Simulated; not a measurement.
The input:

```
crystal:
  lattice:
    - [3.3150005801, 0.0, 3.3150005801]
    - [0.0, 3.3150005801, 3.3150005801]
    - [0.0, 0.0, 6.6300011602]
  atoms:
    - { symbol: Mn, position: [0.5, 0.5, 0.75], spin: 4.17 }
    - { symbol: Hg, position: [0.0, 0.0, 0.0] }
    - { symbol: Mn, position: [0.5, 0.5, 0.25], spin: -4.17 }
    - { symbol: Hg, position: [0.0, 0.0, 0.5] }
basis:
  ecutwfc: 420
  ecutrho_ratio: 4
kpoints:
  mp_grid: { grid: [10, 10, 10] }
  band_path:
    path:
      - [[0.0, 0.0, 0.0], [0.0, 0.5, 0.0], [0.5, 0.5, 0.0], [0.0, 0.0, 0.0], [1.0, 1.0, 1.0], [0.0, 0.5, 0.0]]
      - [[1.0, 1.0, 1.0], [0.5, 0.5, 0.0]]
    npoints: 6
hamiltonian:
  xc: lda
scf:
  occupations: { method: gaussian, width: 0.05 }
  lower_state_search: "off"
output:
  forces: true
  stress: true
  eigenvalues: true
  populations: true
  eigenstates:
    nscf_kmesh: { grid: [10, 10, 10] }
    top_band: c74
    exchange_couplings: { magnetic: [{ site: 0 }, { site: 2 }] }
    magnetocrystalline_anisotropy: {}
magnetization:
  spin_polarized: true
checkpoint:
  read: start.run
  write: ck
  compress: false
  write_wavefunctions: false
  write_every: 100000
```

Launched with:
```bash
dft run input.yaml --threads 4 --pin off --max-ram 9216MiB --backend cpu --events-out ev --progress --plain --runs-dir out
```

What does the calculation give for the electronic structure? The path is Γ–X–M–Γ–R–X|R–M.

A metal: bands cross the Fermi level along this path. At Γ the nearest levels lie 2.37 eV below and 0.10 eV above the Fermi level.

A lower state was found for this cell. The cell is at −11 GPa in this functional. Spin-orbit coupling is left out, which matters for Hg.

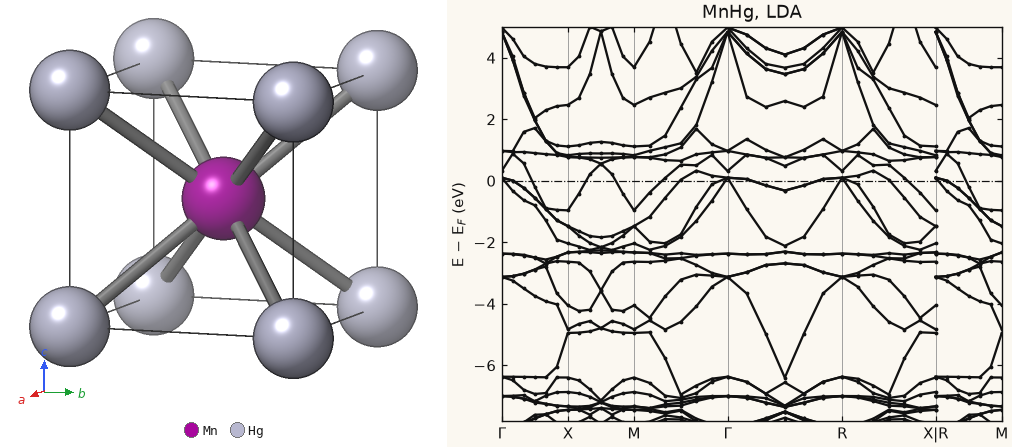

Band structure, beside the structure. Energies are counted from the Fermi level. The path has few k points, so lines between them are rough.

Time and hardware: the LDA single point behind this (4 atoms in its input) took 5 min of wall time on 4 threads of Arm Neoverse V1, with a peak memory of 2.2 GiB. The host was shared, and the program was a development build.
